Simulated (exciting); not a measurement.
Consider TlF, space group P4/nmm.

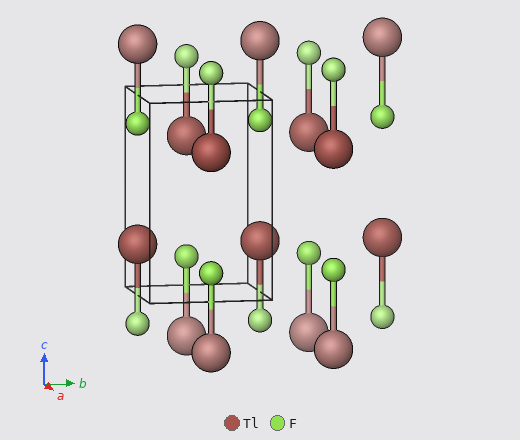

The structure (thallium brown, fluorine green). 1×2×1 cells are drawn. Some periodic images of atoms are drawn too.

```
Tl F
1.0
     3.78283    0.00000    0.00000
     0.00000    3.78283    0.00000
     0.00000    0.00000    6.12312
Tl F
2 2
Cartesian
  0.0000 1.8914 4.5685
  1.8914 0.0000 1.5547
  0.0000 1.8914 0.8732
  1.8914 0.0000 5.2500
```

Absorber: atom 1, with 1 F at 2.43 Å and 4 F at 2.76 Å (5-fold, site symmetry 4mm). Method: exciting, all-electron LAPW+lo, LDA, exchange and screened direct term (singlet BSE), 4×4×2 shifted k points, 31 conduction bands, |G+q| up to 3 bohr⁻¹ (2 in the exchange term), full RPA screening with nempty = 59, Lorentzian half width 2.83 eV.

Q: What does the Tl L₃ spectrum look like, and is there a bound core exciton?

Bound core exciton? Yes on this mesh: the first bright state (over 5 % of the brightest) lies at -1.29 eV from the Kohn–Sham onset. Maxima (height): 10.5 eV (1.00).

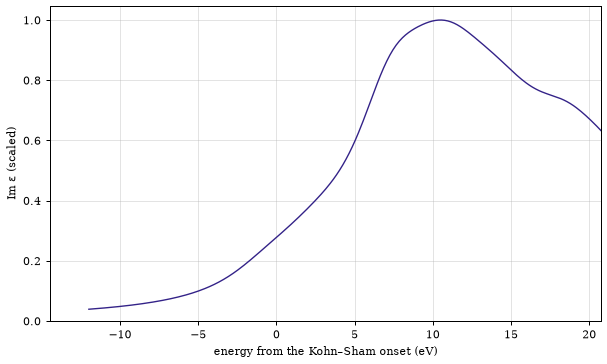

Energy from the Kohn–Sham onset, core level to the lowest empty state found on the meshes used; Im ε in relative units.

A mesh of 32 points doesn't converge binding energies, and fine structure above the first lines is partly noise of the mesh. The kernel cutoff is low for a compact core orbital, so the effect of exchange is a lower bound. The zero comes from the unshifted 4×4×3 ground-state mesh; it is exact only where the band minimum lies on that mesh. The conduction states carry no spin here, so the exchange coupling to the spinor core hole is only partly held. This core level is treated alone, with no coupling to its spin–orbit partner. The structure is a published determination, not relaxed.

Wall times in the study that this comes from, which may hold more runs than are used here (exciting, LDA, LAPW, TlF, 4 atoms), all on 2 MPI ranks of Arm Neoverse V1, shared host:

| run | k-mesh | empty bands | runs | wall time |
| --- | --- | --- | --- | --- |
| SCF | 4×4×3 | – | 2 | 38 to 45 s each |
| core-level BSE | 4×4×2 | 31 | 1 | 25 min |

Each time is that of one step. Some steps read the files of earlier runs, which need not all be listed here.

[Banner, clock and machine lines of the logs are left out without a mark of their own.]

[Logs are printed without paths, hosts, clocks, repeated set-up lines and the standing remarks that a program may print on its own settings, such as how far it seeks lower states.]

[Hosts, paths, dates, database ids (printed as entryN), source tags and the programs' standing remarks are cut or masked in the printed files.]
